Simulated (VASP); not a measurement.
# Density of states of BaSn₅

BaSn₅ (space group P6/mmm, No. 191), a = 5.361 Å and c = 7.060 Å. Calculated in VASP with the PBEsol functional (9 × 9 × 6 k-points). Zero is the Fermi level.

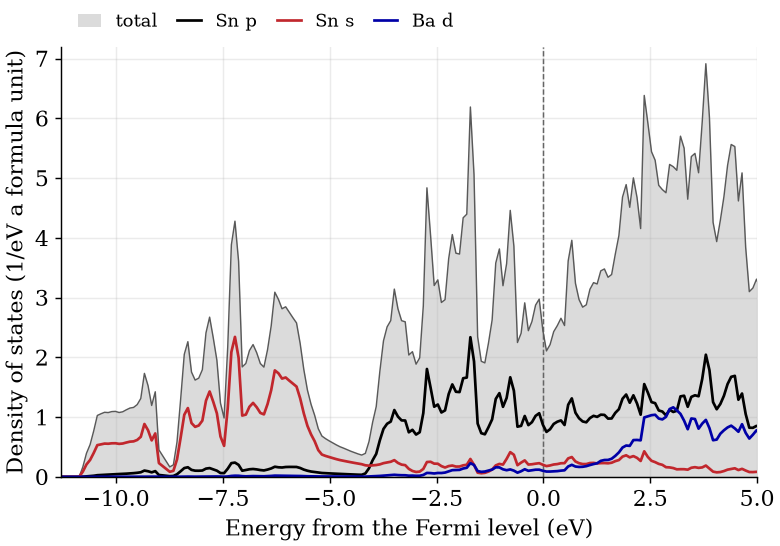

At the Fermi level there are 2.3 states per eV and formula unit. Free of electron–phonon enhancement, the electronic heat capacity that goes with it has γ = 5.5 mJ/(mol K²). The filled states reach without a break from zero down to about −10.8 eV and hold 22 electrons a formula unit. The uppermost eV alone is mainly Sn p (about 35 %). The run's other 58 electrons a formula unit lie deeper. The curves by orbital and the shares of the total count only what lies inside spheres round the atoms; the rest lies between them. No spin–orbit coupling is included, which for Sn changes the states noticeably.

The run (VASP, SCF and DOS, PBEsol, BaSn5, 6 atoms, k-mesh 9×9×6, cutoff 400 eV) took 34 s on 4 MPI ranks of Intel Xeon 6975P-C (Granite Rapids), shared host.
